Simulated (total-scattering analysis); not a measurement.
# The cubic perovskite solid solution Sr(Ti₀.₆₁,Zr₀.₃₉)O₃ on heating

320 atoms of the cubic perovskite solid solution Sr(Ti₀.₆₁,Zr₀.₃₉)O₃ were heated step by step at zero pressure. The method: classical molecular dynamics, Morse and Coulomb pair potential with partial charges (Pedone, Malavasi, Menziani, Cormack and Segre, J. Phys. Chem. B 110, 11780 (2006)). Each point is an average over 5.2 ps; the energy holds the mean potential energy and 3/2 kT of motion. The runs at 1840 and 3270 K are left out, neither a sound crystal nor a full liquid.

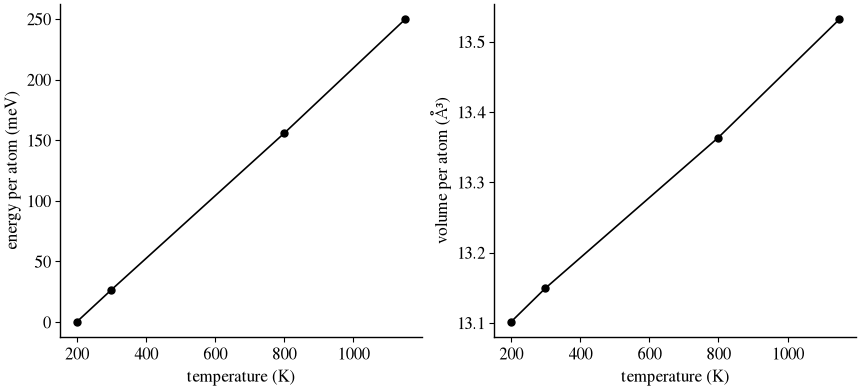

In the crystal the energy rises in a nearly straight line. Up to 800 K its slope is 3.01 k per atom (k is Boltzmann's constant). Classical mechanics gives 3 k for atoms on harmonic springs, half in motion and half in the springs: the rule of Dulong and Petit. Quantum effects, which this run leaves out, would lower it at low temperature. The volume per atom grows with it. A straight line up to 800 K means a linear expansion coefficient of 11 × 10⁻⁶ per K (a third of the relative slope of the volume). That is this potential's value, not a measured one. None of the runs shown melted in its few picoseconds. A small perfect crystal without a surface can be heated well beyond its melting point before it melts.

```
T (K)    state  energy from the first point (meV/atom)  volume (Å³/atom)
  200  crystal                                     0.0            13.101
  300  crystal                                    26.4            13.149
  800  crystal                                   155.7            13.364
 1150  crystal                                   249.7            13.532
```

Values given without a source come from calculations.

Run time: 76 s on 1 thread of Arm Neoverse V2, shared host (LAMMPS, dynamics of 58500 steps in all, Sr64Zr25Ti39O192, 320 atoms).
